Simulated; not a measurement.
# Infrared lines of CaSe

CaSe, cubic, space group Fm3̄m (No. 225), with a = 5.957 Å. The modes were computed with PBE by linear response, at the computed lattice constants. Each line is drawn with a width of 8 cm⁻¹, chosen for the plot; the lines are those of transverse modes, and the longitudinal ones of polar modes lie higher.

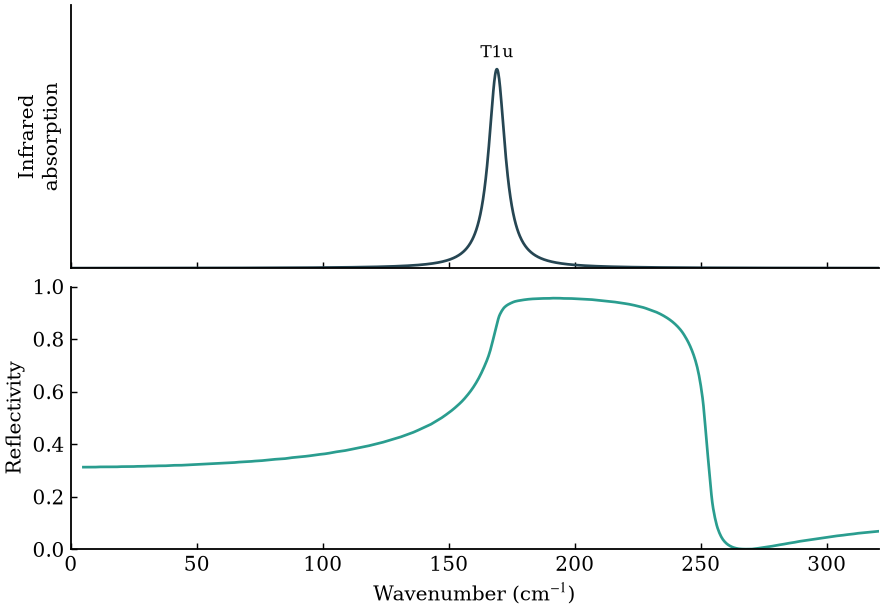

With two atoms in the primitive cell there are 3 optical modes. The two transverse ones lie at 169.1 cm⁻¹; the longitudinal one is lifted by its electric field. The vibrations raise the dielectric constant from 5.61 (electrons alone) to 12.54. By the Lyddane–Sachs–Teller relation the longitudinal partner of the single infrared mode then lies at 253 cm⁻¹. More than 80 % of the light is reflected from about 170 to 245 cm⁻¹: the reststrahlen band. The reflectivity treats each mode as an oscillator whose damping is assumed to be 2 % of its frequency.

The run (DFPT phonons, PBE, CaSe, 2 atoms, k-mesh 8×8×8, cutoff 1170.1 eV) took 42 s on 4 threads of Arm Neoverse V1, shared host.
